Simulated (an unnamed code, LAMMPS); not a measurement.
**Relaxing Li+ BF4- in dimethyl carbonate and dimethyl sulfoxide, from a frame at 300 K (114 atoms)**

Aim: bring Li+ BF4- in dimethyl carbonate and dimethyl sulfoxide, from a frame at 300 K (114 atoms) to a nearby minimum of the energy and see what moves.

Program: the unnamed code. Level of theory: Kohn-Sham DFT, r2SCAN+D3(BJ), PAW (set soft_2), plane waves. Results are calculated unless marked as measured.

## 1. Set-up

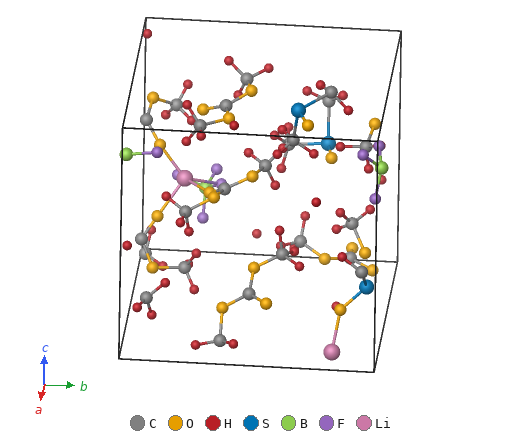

Start, viewed slightly off an axis; carbon grey, oxygen orange, hydrogen red, sulfur blue, boron green, fluorine purple, lithium pink. Bonds to atoms that aren't drawn are left out. Some periodic images of atoms are drawn too.

The cell holds 114 atoms: 24 C, 21 O, 54 H, 3 S, 2 B, 8 F and 2 Li. Cell: a = 11.095 Å, b = 11.095 Å, c = 11.095 Å, α = 90.0°, β = 90.0°, γ = 90.0°. 6 dimethyl carbonate, 3 dimethyl sulfoxide, 2 Li+, 2 BF4- placed at random, at 1.17 g/cm³; overlaps pushed apart, then 10 ps at 550 K with stiff harmonic cages for PF6 and BF4 with UFF radii; Joung-Cheatham ions (J. Phys. Chem. B 112, 9020 (2008)); MMFF94 bonds, angles, torsions, charges and radii (Halgren, J. Comput. Chem. 17, 490 (1996)) in harmonic and 12-6 forms; charges of ions scaled by 0.8. Snapshot after 30 ps at 300 K and fixed volume.

Before any run, some limits are plain. The network of contacts between molecules at the start is that of the classical potential that made the cell. The density was typed from a rule of thumb and may lie off the real one at this temperature. Only the Γ point is sampled, in a cell whose shortest periodic width is 11 Å.

## 2. Making the structure

A classical potential makes the cell.

This step: classical MD, stiff harmonic cages for PF6 and BF4 with UFF radii; Joung-Cheatham ions (J. Phys. Chem. B 112, 9020 (2008)); MMFF94 bonds, angles, torsions, charges and radii (Halgren, J. Comput. Chem. 17, 490 (1996)) in harmonic and 12-6 forms; charges of ions scaled by 0.8 (LAMMPS 22 Jul 2025 - Update 4).

in.lmp reads:

```
# Li+ BF4- in dimethyl carbonate and dimethyl sulfoxide
units real
atom_style full
boundary p p p
bond_style harmonic
angle_style harmonic
dihedral_style opls
improper_style harmonic
special_bonds lj 0 0 0.5 coul 0 0 0.75
read_data data.lmp
neigh_modify delay 0 every 1 check yes one 4000
comm_modify cutoff 12.0
timestep 0.5
thermo_style custom step time temp pe press density
thermo_modify norm yes
# push overlapping molecules apart
pair_style soft 2.6
pair_coeff * * 0.0
variable a equal ramp(1,60)
fix ad all adapt 1 pair soft a * * v_a
velocity all create 550 294966 mom yes dist gaussian
fix lim all nve/limit 0.03
fix lan all langevin 550 550 50 294967 zero yes
thermo 1000
run 3000 post no
unfix ad
pair_style lj/cut/coul/long 9.0
pair_modify mix arithmetic tail yes
pair_coeff 1 1 0.0678 3.3680   # C
pair_coeff 2 2 0.0763 3.0430   # O
pair_coeff 3 3 0.0678 3.4070   # C
pair_coeff 4 4 0.0763 2.9870   # O
pair_coeff 5 5 0.0216 2.5400   # H
pair_coeff 6 6 0.2681 3.6400   # S
# [... 21 lines left out ...]
compute msd all msd com yes
thermo 7500
fix md all nvt temp 300 300 100
run 30000 post no
print "== T300: mean square displacement over the hold $(c_msd[4]:%.2f) A^2"
unfix md
uncompute msd
write_dump all custom T300.dump id type xs ys zs modify sort id
```

The run is started by

```sh
lmp -in in.lmp -log none -nocite
```

The log of the run:

```text
LAMMPS (22 Jul 2025 - Update 4)
Reading data file ...
  orthogonal box = (0 0 0) to (11.09509 11.09509 11.09509)
  114 atoms
  orthogonal box = (0 0 0) to (11.09509 11.09509 11.09509)
  113 bonds
  147 angles
  96 dihedrals
  6 impropers
WARNING: Bond/angle/dihedral extent > half of periodic box length
   Step          Time           Temp          PotEng         Press         Density
         0   0              550            0.36536797     6218.4156      1.1700006
      1000   500            528.70365      1.6359419      14508.211      1.1700006
      2000   1000           482.40786      1.3680746      9398.9804      1.1700006
      3000   1500           501.42345      1.6138709      16618.277      1.1700006
WARNING: Bond/angle/dihedral extent > half of periodic box length
PPPM initialization ...
  G vector (1/distance) = 0.28735701
  grid = 6 6 6
[... 31 lines left out ...]
WARNING: Bond/angle/dihedral extent > half of periodic box length
   Step          Time           Temp          PotEng         Press         Density
[... 4 lines left out ...]
WARNING: Bond/angle/dihedral extent > half of periodic box length
WARNING: Bond/angle/dihedral extent > half of periodic box length
   Step          Time           Temp          PotEng         Press         Density
[... 2 lines left out ...]
     30000   29000          276.40805     -4.2307435     -11776.793      1.1700006
     37500   36500          322.06112     -4.2088742     -12658.015      1.1700006
     45000   44000          315.62456     -4.2908218      3590.42        1.1700006
     47000   46000          307.45725     -4.1841618      5873.1872      1.1700006
WARNING: Bond/angle/dihedral extent > half of periodic box length
== T300: mean square displacement over the hold 14.65 A^2
```

The input also reads data.lmp (atoms, bonds and types; not printed here).

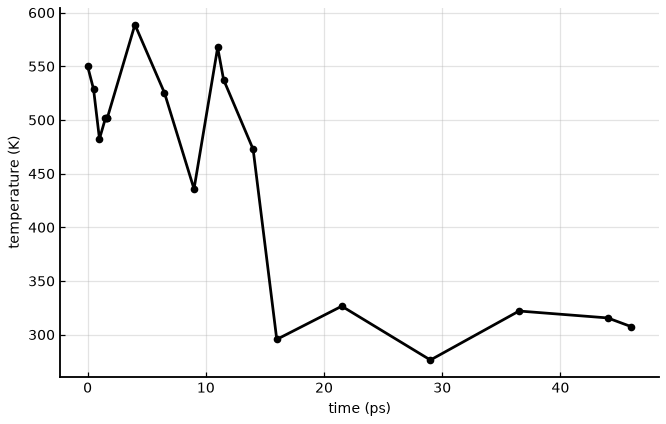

Temperature against time.

## 3. Single point at the start

The forces at the start show how far the geometry lies from a minimum of this functional.

input.yaml reads:

```yaml
crystal:
  lattice:
    - [11.09509, 0.0, 0.0]
    - [0.0, 11.09509, 0.0]
    - [0.0, 0.0, 11.09509]
  atoms:
    - { symbol: C, position: [0.42446, 0.51278, 0.59192] }
    - { symbol: O, position: [0.54756, 0.47323, 0.60188] }
    - { symbol: C, position: [0.56258, 0.3665, 0.54868] }
    - { symbol: O, position: [0.4941, 0.30208, 0.4954] }
    - { symbol: O, position: [0.68197, 0.33503, 0.56679] }
    - { symbol: C, position: [0.71182, 0.22744, 0.51274] }
    - { symbol: H, position: [0.40453, 0.5509, 0.49968] }
    - { symbol: H, position: [0.36051, 0.44072, 0.61328] }
    - { symbol: H, position: [0.40946, 0.57897, 0.6642] }
    - { symbol: H, position: [0.69, 0.24027, 0.41748] }
    - { symbol: H, position: [0.67032, 0.14753, 0.55491] }
    - { symbol: H, position: [0.80889, 0.21652, 0.51184] }
    - { symbol: C, position: [0.92342, 0.38828, 0.06552] }
    - { symbol: O, position: [0.83691, 0.38845, 0.166] }
    - { symbol: C, position: [0.84112, 0.49247, 0.23468] }
    - { symbol: O, position: [0.92138, 0.56664, 0.23469] }
    - { symbol: O, position: [0.73715, 0.50119, 0.29827] }
    - { symbol: C, position: [0.72304, 0.60989, 0.35662] }
    - { symbol: H, position: [0.95817, 0.29602, 0.0576] }
    - { symbol: H, position: [0.89228, 0.42738, 0.98408] }
    - { symbol: H, position: [0.99942, 0.44763, 0.09065] }
    - { symbol: H, position: [0.63414, 0.64962, 0.3285] }
    - { symbol: H, position: [0.79707, 0.68422, 0.3434] }
    - { symbol: H, position: [0.71714, 0.5972, 0.45562] }
    - { symbol: C, position: [0.18488, 0.63453, 0.1568] }
    - { symbol: O, position: [0.24249, 0.7357, 0.11436] }
    - { symbol: C, position: [0.16948, 0.8299, 0.08872] }
    - { symbol: O, position: [0.06014, 0.82711, 0.07908] }
    - { symbol: O, position: [0.24503, 0.92312, 0.07703] }
    - { symbol: C, position: [0.17612, 0.02733, 0.06431] }
    - { symbol: H, position: [0.12062, 0.60473, 0.09276] }
    - { symbol: H, position: [0.24981, 0.5632, 0.16381] }
    - { symbol: H, position: [0.13792, 0.64777, 0.24484] }
    - { symbol: H, position: [0.11846, 0.01644, 0.98787] }
    - { symbol: H, position: [0.24736, 0.1027, 0.04848] }
    - { symbol: H, position: [0.13093, 0.04546, 0.14654] }
    - { symbol: C, position: [0.6019, 0.27009, 0.83573] }
    - { symbol: O, position: [0.53071, 0.37626, 0.83885] }
    - { symbol: C, position: [0.40712, 0.35362, 0.83406] }
    - { symbol: O, position: [0.36364, 0.26062, 0.79122] }
    - { symbol: O, position: [0.34346, 0.44706, 0.87341] }
    - { symbol: C, position: [0.21941, 0.41787, 0.86348] }
    - { symbol: H, position: [0.69956, 0.28285, 0.83827] }
    - { symbol: H, position: [0.57669, 0.2156, 0.91044] }
    - { symbol: H, position: [0.58116, 0.21523, 0.75415] }
    - { symbol: H, position: [0.19228, 0.38216, 0.77881] }
    - { symbol: H, position: [0.15948, 0.49725, 0.88655] }
    - { symbol: H, position: [0.19398, 0.34382, 0.92603] }
    - { symbol: C, position: [0.45328, 0.90789, 0.71071] }
    - { symbol: O, position: [0.33703, 0.93141, 0.75551] }
    - { symbol: C, position: [0.29095, 0.03286, 0.69863] }
    - { symbol: O, position: [0.33853, 0.09172, 0.61624] }
    - { symbol: O, position: [0.17428, 0.04774, 0.73926] }
    - { symbol: C, position: [0.10406, 0.13433, 0.67966] }
    - { symbol: H, position: [0.51673, 0.97093, 0.74927] }
    - { symbol: H, position: [0.47194, 0.80923, 0.7139] }
    - { symbol: H, position: [0.45047, 0.91942, 0.61429] }
    - { symbol: H, position: [0.04728, 0.17235, 0.7437] }
    - { symbol: H, position: [0.05569, 0.08791, 0.61148] }
    - { symbol: H, position: [0.16387, 0.19917, 0.64471] }
    - { symbol: C, position: [0.43253, 0.85689, 0.36458] }
    - { symbol: O, position: [0.50908, 0.91596, 0.27786] }
    - { symbol: C, position: [0.49844, 0.03871, 0.28202] }
    - { symbol: O, position: [0.45219, 0.0958, 0.36202] }
    - { symbol: O, position: [0.54683, 0.08819, 0.18399] }
    - { symbol: C, position: [0.50979, 0.2103, 0.17399] }
    - { symbol: H, position: [0.48282, 0.81417, 0.43403] }
    - { symbol: H, position: [0.36741, 0.92117, 0.39866] }
    - { symbol: H, position: [0.38331, 0.7917, 0.31355] }
    - { symbol: H, position: [0.41387, 0.21674, 0.14281] }
    - { symbol: H, position: [0.5578, 0.25346, 0.10397] }
    - { symbol: H, position: [0.54126, 0.25823, 0.25274] }
    - { symbol: C, position: [0.10527, 0.5761, 0.53536] }
    - { symbol: S, position: [0.13068, 0.73324, 0.56067] }
    - { symbol: C, position: [0.0741, 0.72783, 0.71679] }
    - { symbol: O, position: [0.26628, 0.75789, 0.56361] }
    - { symbol: H, position: [0.12335, 0.55025, 0.43865] }
    - { symbol: H, position: [0.16039, 0.52445, 0.5973] }
    [... 30 atom lines left out ...]
    - { symbol: F, position: [0.71446, 0.98135, 0.84267] }
    - { symbol: F, position: [0.8655, 0.98233, 0.68572] }
    - { symbol: F, position: [0.89913, 0.93485, 0.8894] }
    - { symbol: F, position: [0.86784, 0.1261, 0.83838] }
    - { symbol: Li, position: [0.89989, 0.82525, 0.03011] }
    - { symbol: Li, position: [0.36699, 0.19333, 0.49093] }
kpoints:
  mp_grid: { grid: [1, 1, 1] }
hamiltonian:
  xc: r2scan
  dispersion: d3bj
scf:
  occupations: { method: fixed }
output:
  forces: true
  stress: true
  populations: true
  dos:
    method: { smearing: { sigma: 0.08 } }
    de: 0.1
    projected: { site_lists: { B: [B], C: [C], F: [F], H: [H], Li: [Li] } }
  eigenvalues: true
```

The run is started by

```sh
dft run input.yaml --threads 4 --pin off --max-ram 8192MiB --backend cpu --events-out ev --progress --plain --runs-dir out
```

The log of the run:

```text
Warning: the engine holds no damping parameters fitted to this dispersion correction and functional, so the run takes those fitted to r2scan beside the three-body term, which d3bj leaves out (hamiltonian.dispersion, under Limitations)
Engine: dft, x86_64-unknown-linux-gnu
Pseudopotentials: kind: paw
Pseudopotential: C, paw, valence charge 4, recommended cutoff 500 eV (meta_gga), C.paw
Pseudopotential: O, paw, valence charge 6, recommended cutoff 500 eV (meta_gga), O.paw
Pseudopotential: H, paw, valence charge 1, recommended cutoff 500 eV (meta_gga), H.paw
Pseudopotential: S, paw, valence charge 6, recommended cutoff 500 eV (meta_gga), S.paw
Pseudopotential: B, paw, valence charge 3, recommended cutoff 500 eV (meta_gga), B.paw
Pseudopotential: F, paw, valence charge 7, recommended cutoff 500 eV (meta_gga), F.paw
Pseudopotential: Li, paw, valence charge 3, recommended cutoff 500 eV (meta_gga), Li.paw
[... 6 lines on functional and potentials left out ...]
Crystal: 114 atoms, lattice volume = 1365.817 Å³
Basis set: ecut = 500 eV, 34697 PW (Γ), exchange–correlation on 324×324×324 points (64 copies of the dense FFT grid, shifted against one another)
Bands: 295, of which v1, the nominal top of the filled ones, is band 181 counted from 1 (180 counted from 0)
Symmetry: 1 space group operations
Space group: P1 (ITA 1), of the structure as read, at distance tolerance 1.1e-4 Å
k-points: 1
[... 20 lines on functional and potentials left out ...]
Initial density: superposition of atomic densities (neutral atoms: chi_scale 0, normalization atom), corrected by the library's trained network
Initial wavefunctions: pseudopotential atomic-orbital guess
Functional: x = r2scan, c = r2scan; τ floored in thin density (d = 2e-4 eV/Å³)
SCF iter   1: F=—  HF=-28767.235961 eV  |F-HF|=—  |Δ(HF+E_count)|=         —  Δρ=8.85e-3  dr2=1.21e0  dr2_τ=8.34e0  ethr=1.77e-3  ⟨swp⟩=5.0  Hψ=1078  notcnv=0  defer=108
preconditioner: auto → Resta (q_TF=auto, 2.187 Å⁻¹)  ε∞=2.4  [insulator: Δε(μ)=5.007 eV  Ē_g=14.913 eV  n_scr=250 (ndim 8)  ℏωp=17.5 eV  f_vac=0.294  ε∞_Penn≈2.4]
SCF iter   2: F=—  HF=-28766.247959 eV  |F-HF|=—  |Δ(HF+E_count)|=   9.88e-1  Δρ=4.60e-3  dr2=1.83e-1  dr2_τ=4.09e-2  ethr=3.33e-4  ⟨swp⟩=3.0  Hψ=513  notcnv=0  defer=109
SCF iter   3: F=—  HF=-28766.226838 eV  |F-HF|=—  |Δ(HF+E_count)|=   2.11e-2  Δρ=1.93e-3  dr2=5.17e-2  dr2_τ=3.87e-3  ethr=5.06e-5  ⟨swp⟩=3.0  Hψ=347  notcnv=0  defer=112
SCF iter   4: F=—  HF=-28766.225921 eV  |F-HF|=—  |Δ(HF+E_count)|=   9.18e-4  Δρ=6.73e-4  dr2=6.93e-3  dr2_τ=9.19e-4  ethr=1.43e-5  ⟨swp⟩=3.0  Hψ=342  notcnv=0  defer=112
SCF iter   5: F=—  HF=-28766.227576 eV  |F-HF|=—  |Δ(HF+E_count)|=   1.66e-3  Δρ=2.63e-4  dr2=1.11e-3  dr2_τ=1.06e-4  ethr=1.91e-6  ⟨swp⟩=2.0  Hψ=493  notcnv=0  defer=112
SCF iter   6: F=—  HF=-28766.228560 eV  |F-HF|=—  |Δ(HF+E_count)|=   9.85e-4  Δρ=1.06e-4  dr2=1.71e-4  dr2_τ=1.75e-5  ethr=3.06e-7  ⟨swp⟩=2.0  Hψ=365  notcnv=0  defer=112
SCF iter   7: F=—  HF=-28766.228814 eV  |F-HF|=—  |Δ(HF+E_count)|=   2.53e-4  Δρ=5.71e-5  dr2=4.16e-5  dr2_τ=5.41e-6  ethr=4.73e-8  ⟨swp⟩=2.0  Hψ=349  notcnv=0  defer=112
SCF iter   8: F=—  HF=-28766.231266 eV  |F-HF|=—  |Δ(HF+E_count)|=   2.45e-3  Δρ=1.65e-5  dr2=4.30e-6  dr2_τ=3.79e-7  ethr=1.15e-8  ⟨swp⟩=2.0  Hψ=358  notcnv=0  defer=109
SCF iter   9: F=—  HF=-28766.231282 eV  |F-HF|=—  |Δ(HF+E_count)|=   1.59e-5  Δρ=7.19e-6  dr2=7.80e-7  dr2_τ=7.85e-8  ethr=1.19e-9  ⟨swp⟩=2.0  Hψ=343  notcnv=0  defer=111
SCF iter  10: F=—  HF=-28766.231284 eV  |F-HF|=—  |Δ(HF+E_count)|=   2.07e-6  Δρ=3.16e-6  dr2=1.50e-7  dr2_τ=1.61e-8  ethr=2.15e-10  ⟨swp⟩=2.0  Hψ=363  notcnv=0  defer=112
SCF iter  11: F=-28766.231284 eV  HF=-28766.231284 eV  |F-HF|=7.35e-8  |Δ(HF+E_count)|=   3.79e-7  Δρ=1.19e-6  dr2=2.32e-8  dr2_τ=2.58e-9  ethr=2.76e-11  ⟨swp⟩=17.0  Hψ=2197  notcnv=0
SCF 1 converged in 11 iterations: F = -28766.231284 eV  dr2 = 2.32e-8
  greatest PAW one-centre occupation: 0.999 electrons in one spin orbital (limit 2), on the Li atom at site 113 (counted from 0), in its partial waves of l = 0
SCF converged after 11 iterations
Free energy (F): -28766.231284 eV
Harris-Foulkes:  -28766.231284 eV  (|F-HF|=7.35e-8)
Internal energy: -28766.231284 eV  (E = F + TS)
E sigma→0 (E₀):  -28766.231284 eV
Fermi energy:    -0.964833 eV
--- Per-component energies (eV) ---
  E_band       = -3622.580780
  E_kinetic    = 8763.483310
  E_local      = -33924.054563  (includes V_loc(G=0)·N_el)
  E_nonlocal   = 2356.217913
  E_hartree    = 13099.705106
  E_xc         = -4131.789619
  E_vxc        = -5795.025802  (∫ρ·V_xc dr)
  E_paw        = -9475.979239  (= ΣΔE_a)
  E_vpaw       = -1597.590039  (= ΣTr[D̂ρ^β])
  E_aug_tail   = 0.003200  (compensation charges beyond the density's cutoff)
  E_vtau       = 374.976643  (kinetic-family band-sum trace: ∫τ·v_τ [+ j·A + Jᵃ·Aᵃ] dr)
  E_ewald      = -5449.308721
  E_disp       = -2.626025  (pairwise vdW)
  E_core_change = -1.882645  (= ΣΔE_core)
  E_smearing   = -0.000000  (= −TS)
  E_closure    = -0.000000  (closes the sum)
  Σ components = -28766.231284   (vs F -28766.231284, Δ=0.00e0)
--- Forces (eV/Å), atoms counted from 1 ---
  atom   1  C     -1.00146789     0.96007079    -0.04472578
  atom   2  O     -0.86789923    -0.81747005    -0.89468711
  atom   3  C      3.02720153    -0.24217250     0.92582057
  atom   4  O     -0.39666435     0.65447736     0.22508688
  atom   5  O     -1.67035019     1.91617145     0.97057175
  atom   6  C      0.67924333    -1.28920708    -1.58698497
  atom   7  H      0.28962257    -0.43041351     1.22093244
  atom   8  H      0.31216655    -0.18697151    -0.45480572
  atom   9  H      0.35881767     0.12077885    -0.65528772
  atom  10  H     -0.32349577    -0.84709924    -0.06163245
  atom  11  H     -0.03105473     0.39900650    -0.32034829
  atom  12  H      0.23891634     0.18756385     0.58946037
  atom  13  C      1.61300877    -0.03395239     2.06539726
  atom  14  O      0.15475176     1.44424962    -0.10793887
[...]
atom 113  Li    -0.15710609     0.29044462    -0.12446121
  atom 114  Li    -0.46106563    -0.04563226    -0.72563888
  max |Σ_I F_I| component: 6.24e-5 eV/Å
--- Stress (GPa, compression-positive) ---
       -1.423656      -0.628312      -0.026286
       -0.628310       0.341615       0.237977
       -0.026286       0.237979      -0.793885
  P = ⅓ Tr σ = -0.6253 GPa (-6.253 kbar)
--- Band table (eV) ---
  k-point 0: bands = ["-45.1909", "-45.0755", "-26.4458", "-26.1985", [... 279 levels ...], "10.7431", "10.7983", "10.8443", "10.9229", "10.9648", "10.9945", "11.0497", "11.1208", "11.2072", "11.2433", "11.2774", "11.3224"]
--- Löwdin populations: 114 sites ---
  site symbol       q [e]
     0      C      4.2081
     1      O      6.2607
     2      C      3.2478
[...]
113     Li      2.2199
  spilling = 0.013633 (of n_electrons = 362.000000)
```

The job ended after 32 s (4 threads of Intel Xeon Platinum 8488C (Sapphire Rapids), shared host; peak memory 3.4 GiB; 2 min of CPU time).

In the SCF lines HF is the Harris–Foulkes energy and dr2 the Hartree energy of the density residual, in eV; the loop may stop once dr2 is under the threshold and the program's other checks hold. Hψ counts applications of the Hamiltonian.

Notices of the run: dispersion damping borrowed.

Read from the output:

* free energy: -28766.2313 eV
* free energy per atom: -252.3354 eV/atom
* SCF cycles: 11
* pressure: -0.6253 GPa
* r.m.s. force component: 0.9516 eV/Å
* longest force: 4.023 eV/Å
* Fermi energy: -0.9648 eV
* gap (highest filled to lowest empty level): 4.789 eV
* spilling of the projection: 0.01363

The r.m.s. force component of 0.95 eV/Å and the pressure of -0.63 GPa set the starting point.

Neighbours are counted within 1.34 Å (H-C), 1.73 Å (C-O), 2.21 Å (C-S), 1.93 Å (O-S), 2.43 Å (O-Li), 1.72 Å (F-B), 2.43 Å (F-Li).

Length of the force by element and coordination:

```csv
element,coordination,atoms,mean length of the force (eV/Å),spread,least,most
B,all,2,2.50,0.230,2.27,2.73
C,all,24,2.03,0.867,0.965,4.02
C,3,6,1.97,0.801,1.04,3.17
C,4,18,2.06,0.887,0.965,4.02
F,all,8,1.40,0.447,0.878,2.14
F,1,5,1.09,0.158,0.878,1.32
F,2,3,1.92,0.252,1.57,2.14
H,all,54,1.05,0.550,0.217,2.54
Li,all,2,0.607,0.254,0.353,0.861
Li,4,1,0.353,0,0.353,0.353
Li,5,1,0.861,0,0.861,0.861
O,all,21,1.73,0.859,0.381,3.42
O,1,3,1.68,0.53,1.14,2.40
O,2,18,1.73,0.901,0.381,3.42
S,all,3,1.53,0.210,1.24,1.72
```

[end of part 1 of 3]

[Logs are printed without paths, hosts, clocks, repeated set-up lines and the standing remarks that a program may print on its own settings, such as how far it seeks lower states.]

[Hosts, paths, dates, database ids (printed as entryN), source tags and the programs' standing remarks are cut or masked in the printed files.]

[The MMFF94 radii named for the starting cell were scaled by 0.96; in molecules described by MMFF94, hydrogen bound to N, O or S took a small fixed 12-6 site in their place.]
